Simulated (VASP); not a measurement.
Run report: ZrS3, single-point calculation

ZrS3 (8 atoms in the cell), computed with Kohn-Sham DFT of a periodic cell, PBE, VASP PAW PBE potentials, hard, no spin polarisation (VASP 6.6.1).

The structure derives from a Materials Project entry. It belongs to a series of runs on one base structure; here: mixing = AMIX=0.1; atoms moved at random by about 0.02 A.

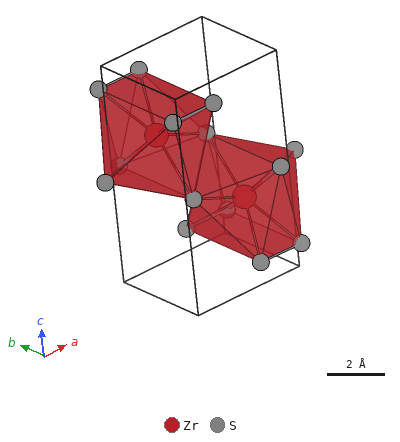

*The structure (polyhedral view of the cell of the calculation, seen at an oblique angle; polyhedra are completed across the faces of the cell).*

INCAR
```
PREC = Accurate
ENCUT = 900
EDIFF = 1E-6
ISMEAR = 0
SIGMA = 0.02
LREAL = False
LASPH = True
NELM = 100
ALGO = Fast
ISIF = 2
LWAVE = False
LCHARG = False
GGA = PE
NBANDS = 40
AMIX = 0.1
```

KPOINTS
```
Automatic mesh
0
Gamma
  4 5 3
```

POSCAR
```
ZrS3
1.0
    5.1784842734      0.0000000000      0.0000000000
    0.0000000000      3.6516246600      0.0000000000
   -1.1882176588      0.0000000000      9.1208161970
Zr S
2 6
Direct
    0.7154800000      0.2442380000      0.3484110000
    0.2886060000      0.7501840000      0.6529390000
    0.4742820000      0.7500500000      0.1771530000
    0.5231680000      0.2508240000      0.8239320000
    0.7607330000      0.7523430000      0.5532060000
    0.2382180000      0.2489150000      0.4450700000
    0.1255830000      0.2533160000      0.8242360000
    0.8750390000      0.7502270000      0.1733850000
```

Hardware: 1 thread of AMD EPYC (Zen 5), 176 GiB of memory available, shared host.

Command:
```bash
cat potpaw_PBE.64/Zr_sv/POTCAR potpaw_PBE.64/S_h/POTCAR > POTCAR
mpirun -np 1 vasp_std > vasp.out
```

OSZICAR
```
N       E                     dE             d eps       ncg     rms          rms(c)
DAV:   1     0.569707820447E+03    0.56971E+03   -0.38433E+04  2480   0.210E+03
DAV:   2    -0.595035652551E+01   -0.57566E+03   -0.55684E+03  2952   0.407E+02
DAV:   3    -0.510467825970E+02   -0.45096E+02   -0.44623E+02  3624   0.997E+01
DAV:   4    -0.550023933631E+02   -0.39556E+01   -0.39485E+01  4504   0.227E+01
DAV:   5    -0.551548203113E+02   -0.15243E+00   -0.15241E+00  3336   0.397E+00    0.213E+01
RMM:   6    -0.534401135482E+02    0.17147E+01   -0.81380E-01  3177   0.359E+00    0.180E+01
RMM:   7    -0.524320371053E+02    0.10081E+01   -0.20701E+01  4769   0.143E+01    0.507E+00
RMM:   8    -0.515505534457E+02    0.88148E+00   -0.27126E+00  3657   0.663E+00    0.682E+00
RMM:   9    -0.533818076617E+02   -0.18313E+01   -0.64973E+00  4384   0.903E+00    0.864E+00
RMM:  10    -0.515508660888E+02    0.18309E+01   -0.33854E+00  3762   0.687E+00    0.158E+00
RMM:  11    -0.515793309904E+02   -0.28465E-01   -0.10574E+00  3220   0.330E+00    0.156E+00
RMM:  12    -0.515531160585E+02    0.26215E-01   -0.10716E-01  3408   0.155E+00    0.101E+00
RMM:  13    -0.515357137241E+02    0.17402E-01   -0.50348E-02  3556   0.836E-01    0.715E-01
RMM:  14    -0.515359106032E+02   -0.19688E-03   -0.13676E-02  4261   0.482E-01    0.477E-01
RMM:  15    -0.515342286565E+02    0.16819E-02   -0.45490E-03  3955   0.239E-01    0.391E-01
RMM:  16    -0.515315673597E+02    0.26613E-02   -0.10212E-02  4144   0.337E-01    0.976E-02
RMM:  17    -0.515317162869E+02   -0.14893E-03   -0.31812E-03  4116   0.178E-01    0.804E-02
RMM:  18    -0.515318148556E+02   -0.98569E-04   -0.12518E-03  4591   0.108E-01    0.702E-02
RMM:  19    -0.515318458347E+02   -0.30979E-04   -0.56660E-04  4565   0.637E-02    0.774E-02
RMM:  20    -0.515318252498E+02    0.20585E-04   -0.30244E-04  4092   0.570E-02    0.670E-02
RMM:  21    -0.515318459828E+02   -0.20733E-04   -0.16527E-04  4399   0.475E-02    0.476E-02
RMM:  22    -0.515318471084E+02   -0.11256E-05   -0.56427E-05  4319   0.266E-02    0.452E-02
RMM:  23    -0.515318411006E+02    0.60078E-05   -0.42946E-05  4059   0.278E-02    0.319E-02
RMM:  24    -0.515318417147E+02   -0.61406E-06   -0.23357E-05  4105   0.200E-02    0.246E-02
RMM:  25    -0.515318424716E+02   -0.75690E-06   -0.71051E-06  3151   0.998E-03
   1 F= -.51531842E+02 E0= -.51531842E+02  d E =-.615176E-62
```

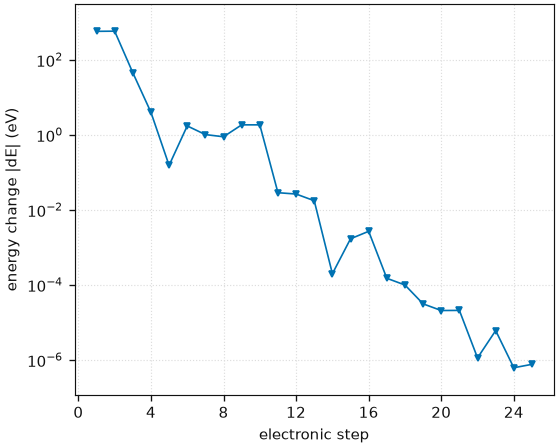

*Convergence of the self-consistent field: energy change |dE| against the electronic step.*

It takes 25 electronic steps. The density is held fixed in the first few steps, and dE rises again when its update begins.

Parts of OUTCAR
```
PREC = Accurate
   ENCUT = 900
   EDIFF = 1E-6
   ISMEAR = 0
   LREAL = False
   LASPH = True
   NELM = 100
   ISIF = 2
   GGA = PE
   AMIX = 0.1

 Found     31 irreducible k-points:

 Following reciprocal coordinates:
            Coordinates               Weight
  0.000000  0.000000  0.000000      1.000000
  0.250000  0.000000 -0.000000      2.000000
  0.500000  0.000000 -0.000000      1.000000
  0.000000  0.200000  0.000000      2.000000
  0.250000  0.200000 -0.000000      2.000000
 -0.250000  0.200000  0.000000      2.000000
   k-points           NKPTS =     31   k-points in BZ     NKDIM =     31   number of bands    NBANDS=     40
   number of dos      NEDOS =    301   number of ions     NIONS =      8
   total plane-waves  NPLWV = 174960
   dimension x,y,z NGX =    54 NGY =   36 NGZ =   90
   dimension x,y,z NGXF=   108 NGYF=   72 NGZF=  180
   ions per type =               2   6
   NGX,Y,Z   is equivalent  to a cutoff of  17.34, 16.39, 16.27 a.u.
   NGXF,Y,Z  is equivalent  to a cutoff of  34.67, 32.78, 32.53 a.u.
 SYSTEM =  unknown system
   PREC   = accura    normal or accurate (medium, high low for compatibility)
   ISTART =      0    job   : 0-new  1-cont  2-samecut
   ICHARG =      2    charge: 1-file 2-atom 10-const
   ISPIN  =      1    spin polarized calculation?
   LNONCOLLINEAR =      F non collinear calculations
   LSORBIT =      F    spin-orbit coupling
   LASPH  =      T    aspherical Exc in radial PAW
   ENCUT  =  900.0 eV  66.15 Ry    8.13 a.u.  12.67  8.93 22.50*2*pi/ulx,y,z
   NELM   =    100;   NELMIN=  2; NELMDL= -5     # of ELM steps
   EDIFF  = 0.1E-05   stopping-criterion for ELM
   LREAL  =      F    real-space projection
   EDIFFG = 0.1E-04   stopping-criterion for IOM
   NSW    =      0    number of steps for IOM
   IBRION =     -1    ionic relax: 0-MD 1-quasi-New 2-CG
   NFREE  =      0    steps in history (QN), initial steepest desc. (CG)
   ISIF   =      2    stress and relaxation
   ISYM   =      2    0-nonsym 1-usesym 2-fastsym
   POTIM  = 0.5000    time-step for ionic-motion
   TEBEG  =    0.0;   TEEND  =   0.0 temperature during run
   PSTRESS=    0.0 pullay stress
   NELECT =      60.0000    total number of electrons
   NUPDOWN=      -1.0000    fix difference up-down
   EMIN   =  10.00;   EMAX   =-10.00  energy-range for DOS
   EFERMI =   0.00;   METHOD = LEGACY
   ISMEAR =     0;   SIGMA  =   0.02  broadening in eV -4-tet -1-fermi 0-gaus
   EFERMI_NEDOS =   21; number of points for ismear=-14 and -15
   IALGO  =     68    algorithm
   IMIX   =      4    mixing-type and parameters
     AMIX     =   0.10;   BMIX     =  1.00
     AMIX_MAG =   0.40;   BMIX_MAG =  1.00
  volume/ion in A,a.u.               =      21.56       145.49
  Fermi-wavevector in a.u.,A,eV,Ry     =   1.151378  2.175788 18.036838  1.325670
  Thomas-Fermi vector in A             =   2.288036
   LORBIT       =      0    0 simple, 1 ext, 2 COOP (PROOUT), +10 PAW based schemes
   GGA     = PE    functional components
   LHFCALC =     F    Hartree Fock is set to
   AEXX    =    0.0000 exact exchange contribution
   IVDW    =     0    specifies the selected vdW correction
   LEPSILON=     F    determine dielectric tensor
   LRPA    =     F    only Hartree local field effects (RPA)
 non-spin polarized calculation
 RMM-DIIS sequential band-by-band and
 Gauss-broadening in eV      SIGMA  =   0.02
  energy-cutoff  :      900.00
  volume of cell :      172.47
 maximum number of plane-waves:     10600
 NGX is ok and might be reduce to    54
   NGX = 25   NGY = 17   NGZ = 45

 number of electron      60.0000001 magnetization

 Free energy of the ion-electron system (eV)
  ---------------------------------------------------
  ext. energy  EPLUGINS =         0.00000000
  ---------------------------------------------------
  free energy    TOTEN  =       -51.53184247 eV

  energy without entropy =      -51.53184247  energy(sigma->0) =      -51.53184247

 E-fermi :   5.4463     XC(G=0):  -9.7187     alpha+bet :-11.7973

 val. band max:        5.2135852726   @ k =   0.2500   0.0000  -0.0000
 cond. band min:       6.3442529460   @ k =   0.0000   0.0000   0.3333
 fundamental gap:      1.1306676734
 Fermi energy:         5.4462743672

 k-point     1 :       0.0000    0.0000    0.0000
  band No.  band energies     occupation
      1     -43.4570      2.00000
      2     -43.4371      2.00000
      3     -21.6122      2.00000
      4     -21.5664      2.00000
      5     -21.4639      2.00000
      6     -21.4392      2.00000
      7     -21.3919      2.00000
      8     -21.3582      2.00000
      9      -9.7185      2.00000
     10      -9.4311      2.00000
     11      -7.0770      2.00000
     12      -5.9976      2.00000
     13      -4.8075      2.00000
     14      -4.7692      2.00000
     15      -0.3853      2.00000
     16      -0.0809      2.00000
     17       0.7362      2.00000
     18       0.9859      2.00000
     19       1.0624      2.00000
     20       1.7142      2.00000
     21       1.9049      2.00000
     22       2.9363      2.00000
     23       3.3382      2.00000
     24       4.2370      2.00000
     25       4.7158      2.00000
     26       4.7223      2.00000
     27       4.7792      2.00000
     28       4.8760      2.00000
     29       5.1112      2.00000
     30       5.1597      2.00000
     31       6.4148      0.00000
     32       6.8003      0.00000
     33       8.5361      0.00000
     34       8.6726      0.00000
     35       8.9364      0.00000
     36       9.1961      0.00000
     37       9.2856      0.00000
     38       9.3848      0.00000
     39       9.4168      0.00000
     40      10.0253      0.00000

 k-point     2 :       0.2500    0.0000   -0.0000
  band No.  band energies     occupation
      1     -43.4569      2.00000
      2     -43.4371      2.00000
      3     -21.6082      2.00000
      4     -21.5723      2.00000
      5     -21.4633      2.00000
      6     -21.4396      2.00000
      7     -21.3915      2.00000
      8     -21.3640      2.00000
      9      -9.6208      2.00000
     10      -9.3624      2.00000
     11      -6.9124      2.00000
     12      -6.1758      2.00000
     13      -5.2140      2.00000
     14      -5.1062      2.00000
     15       0.2680      2.00000
     16       0.4437      2.00000
     17       0.9724      2.00000
     18       1.2113      2.00000
     19       1.6609      2.00000
     20       1.7704      2.00000
     21       1.9403      2.00000
     22       2.9096      2.00000
     23       3.3796      2.00000
     24       3.7317      2.00000
     25       3.9304      2.00000
     26       4.1974      2.00000
     27       4.8313      2.00000
     28       4.8941      2.00000
     29       5.0345      2.00000
     30       5.2136      2.00000
     31       6.6112      0.00000
     32       6.8146      0.00000
     33       7.7950      0.00000
     34       8.1874      0.00000
     35       8.4422      0.00000
     36       8.8247      0.00000
     37       8.9609      0.00000
     38       9.0690      0.00000
     39       9.7209      0.00000
     40       9.8371      0.00000

 k-point     3 :       0.5000    0.0000   -0.0000
  band No.  band energies     occupation
      1     -43.4568      2.00000
      2     -43.4371      2.00000
      3     -21.6022      2.00000
      4     -21.5802      2.00000
      5     -21.4627      2.00000
      6     -21.4401      2.00000
      7     -21.3903      2.00000
      8     -21.3707      2.00000
      9      -9.5095      2.00000
     10      -9.2915      2.00000
     11      -6.5721      2.00000
     12      -6.5368      2.00000
     13      -5.5376      2.00000
     14      -5.4220      2.00000
     15       0.6265      2.00000
     16       0.9953      2.00000
     17       1.4938      2.00000
     18       1.5761      2.00000
     19       1.8284      2.00000
     20       1.9771      2.00000
     21       2.7806      2.00000
     22       2.8623      2.00000
     23       3.0523      2.00000
     24       3.1286      2.00000
     25       3.6004      2.00000
     26       3.6623      2.00000
     27       4.6716      2.00000
     28       4.9754      2.00000
     29       5.0273      2.00000
     30       5.0791      2.00000
     31       6.6655      0.00000
     32       6.8081      0.00000
     33       6.9221      0.00000
     34       7.0471      0.00000
     35       8.1400      0.00000
     36       8.1806      0.00000
     37       8.9112      0.00000
     38       8.9781      0.00000
     39       9.6116      0.00000
     40       9.7191      0.00000

 k-point     4 :       0.0000    0.2000    0.0000
  band No.  band energies     occupation
      1     -43.4532      2.00000
      2     -43.4335      2.00000
      3     -21.5935      2.00000
      4     -21.5636      2.00000
      5     -21.5310      2.00000
      6     -21.5111      2.00000
      7     -21.3823      2.00000
      8     -21.3526      2.00000
      9      -9.5862      2.00000
     10      -9.3460      2.00000
     11      -6.9607      2.00000
     12      -5.9980      2.00000
     13      -4.7427      2.00000
     14      -4.7041      2.00000
     15      -0.1927      2.00000
     16      -0.1187      2.00000
     17       0.9338      2.00000
     18       0.9583      2.00000
     19       1.2875      2.00000
     20       1.4842      2.00000
     21       1.8326      2.00000
     22       2.6351      2.00000
     23       2.7693      2.00000
     24       3.9787      2.00000
     25       4.0410      2.00000
     26       4.1569      2.00000
     27       4.3075      2.00000
     28       4.5846      2.00000
     29       4.6789      2.00000
     30       4.7019      2.00000
     31       7.2629      0.00000
     32       7.5602      0.00000
     33       8.6869      0.00000
     34       8.7556      0.00000
     35       8.8743      0.00000
     36       8.9583      0.00000
     37       9.2659      0.00000
     38       9.3411      0.00000
     39       9.7114      0.00000
     40      10.0127      0.00000

 k-point     5 :       0.2500    0.2000   -0.0000
  band No.  band energies     occupation
      1     -43.4532      2.00000
      2     -43.4335      2.00000
      3     -21.5907      2.00000
      4     -21.5637      2.00000
      5     -21.5338      2.00000
      6     -21.5127      2.00000
      7     -21.3826      2.00000
      8     -21.3576      2.00000
      9      -9.5006      2.00000
     10      -9.2731      2.00000
     11      -6.8008      2.00000
     12      -6.1258      2.00000
     13      -5.1427      2.00000
     14      -5.0558      2.00000
     15       0.4101      2.00000
     16       0.5750      2.00000
     17       1.0934      2.00000
     18       1.2687      2.00000
     19       1.4831      2.00000
     20       1.5581      2.00000
     21       1.7844      2.00000
     22       2.8235      2.00000
     23       2.8817      2.00000
     24       3.0035      2.00000
     25       3.9095      2.00000
     26       4.0297      2.00000
     27       4.2400      2.00000
     28       4.3550      2.00000
     29       4.6563      2.00000
     30       4.7788      2.00000
     31       7.4243      0.00000
     32       7.5128      0.00000
     33       8.1677      0.00000
     34       8.2356      0.00000
     35       8.4183      0.00000
     36       8.9008      0.00000
     37       9.0266      0.00000
     38       9.2228      0.00000
     39       9.3543      0.00000
     40       9.8015      0.00000

 k-point     6 :      -0.2500    0.2000    0.0000
  band No.  band energies     occupation
      1     -43.4532      2.00000
      2     -43.4335      2.00000
      3     -21.5907      2.00000
      4     -21.5637      2.00000
      5     -21.5338      2.00000
      6     -21.5128      2.00000
      7     -21.3825      2.00000
      8     -21.3576      2.00000
      9      -9.5005      2.00000
     10      -9.2732      2.00000
     11      -6.8010      2.00000
     12      -6.1258      2.00000
     13      -5.1425      2.00000
     14      -5.0560      2.00000
     15       0.4139      2.00000
     16       0.5796      2.00000
     17       1.0887      2.00000
     18       1.2681      2.00000
     19       1.4839      2.00000
     20       1.5593      2.00000
     21       1.7768      2.00000
     22       2.8193      2.00000
     23       2.8757      2.00000
     24       3.0184      2.00000
     25       3.9051      2.00000
     26       4.0350      2.00000
     27       4.2349      2.00000
     28       4.3535      2.00000
     29       4.6595      2.00000
     30       4.7807      2.00000
     31       7.4224      0.00000
     32       7.5151      0.00000
     33       8.1625      0.00000
     34       8.2454      0.00000
     35       8.4134      0.00000
     36       8.8961      0.00000
     37       9.0235      0.00000
     38       9.2216      0.00000
     39       9.3650      0.00000
     40       9.7748      0.00000

 [... further k-points ...]

------------------------ aborting loop because EDIFF is reached ----------------------------------------

  FORCE on cell =-STRESS in cart. coord.  units (eV):
  Direction    XX          YY          ZZ          XY          YZ          ZX
  --------------------------------------------------------------------------------------
  -------------------------------------------------------------------------------------
  Total        1.0265641      0.2977591      0.4004220      0.0272498     -0.1004323      0.2298794
  in kB        9.5361736      2.7660061      3.7196836      0.2531348     -0.9329572      2.1354435
  external PRESSURE =       5.3406211 kB  Pullay stress =       0.0000000 kB

 VOLUME and BASIS-vectors are now :
 -----------------------------------------------------------------------------
  energy-cutoff  :      900.00
  volume of cell :      172.47
      direct lattice vectors                 reciprocal lattice vectors
     5.178484273  0.000000000  0.000000000     0.193106698  0.000000000  0.025157046
     0.000000000  3.651624660  0.000000000     0.000000000  0.273850708  0.000000000
    -1.188217659  0.000000000  9.120816197     0.000000000  0.000000000  0.109639311

 POSITION                                       TOTAL-FORCE (eV/Angst)
 -----------------------------------------------------------------------------------
      3.29111      0.89187      3.17779         0.050194      0.204462     -0.108043
      0.71871      2.73939      5.95534        -0.242593      0.041401     -0.318513
      2.24557      2.73890      1.61578         0.021674     -0.059509      0.037943
      1.73021      0.91592      7.51493         0.394659     -0.022577      0.053595
      3.28211      2.74727      5.04569         0.150333     -0.081952      0.056850
      0.70477      0.90894      4.05940        -0.025529      0.007294      0.195675
     -0.32904      0.92501      7.51771        -0.278934     -0.036478     -0.046219
      4.32536      2.73955      1.58141        -0.069804     -0.052641      0.128712
 -----------------------------------------------------------------------------------
    total drift:                                0.000020     -0.000424     -0.000615

  FREE ENERGIE OF THE ION-ELECTRON SYSTEM (eV)
  ---------------------------------------------------
  free  energy   TOTEN  =       -51.5318424716 eV

  energy  without entropy=      -51.5318424716  energy(sigma->0) =      -51.53184247
```

CONTCAR
```
ZrS3
   1.00000000000000
     5.1784842733999996    0.0000000000000000    0.0000000000000000
     0.0000000000000000    3.6516246600000000    0.0000000000000000
    -1.1882176588000000    0.0000000000000000    9.1208161969999999
  Zr              S
     2     6
Direct
     0.7154799999999994    0.2442380000000028    0.3484109999999987
     0.2886060000000015    0.7501839999999973    0.6529390000000035
     0.4742820000000023    0.7500500000000017    0.1771529999999970
     0.5231679999999983    0.2508240000000015    0.8239319999999992
     0.7607330000000019    0.7523430000000033    0.5532060000000030
     0.2382180000000034    0.2489149999999967    0.4450700000000012
     0.1255829999999989    0.2533159999999981    0.8242359999999991
     0.8750390000000010    0.7502270000000024    0.1733850000000032

  0.00000000E+00  0.00000000E+00  0.00000000E+00
  0.00000000E+00  0.00000000E+00  0.00000000E+00
  0.00000000E+00  0.00000000E+00  0.00000000E+00
  0.00000000E+00  0.00000000E+00  0.00000000E+00
  0.00000000E+00  0.00000000E+00  0.00000000E+00
  0.00000000E+00  0.00000000E+00  0.00000000E+00
  0.00000000E+00  0.00000000E+00  0.00000000E+00
  0.00000000E+00  0.00000000E+00  0.00000000E+00
```

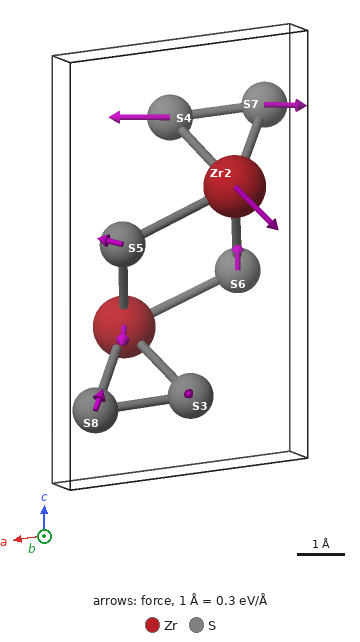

*Forces on the atoms as pink arrows (ball-and-stick view of the cell of the calculation, seen at an oblique angle; atoms are numbered from 1 in the order of the input).*

The largest act on Zr2 (0.40 eV/Å); S4 (0.40 eV/Å); S7 (0.29 eV/Å); Zr1 (0.24 eV/Å), among others. The geometry is not a stationary point of this energy.

Summary

```tsv
quantity	value
outcome	converged
space group (tolerance 0.01 Å)	P1 (1)
electrons treated	60
free energy	−51.5318 eV
Fermi energy	5.446 eV
gap on the k-point mesh	1.13 eV
pressure	0.53 GPa
largest force (length of the vector)	0.403 eV/Å
wall time	10 min
peak memory	0.61 GiB
```
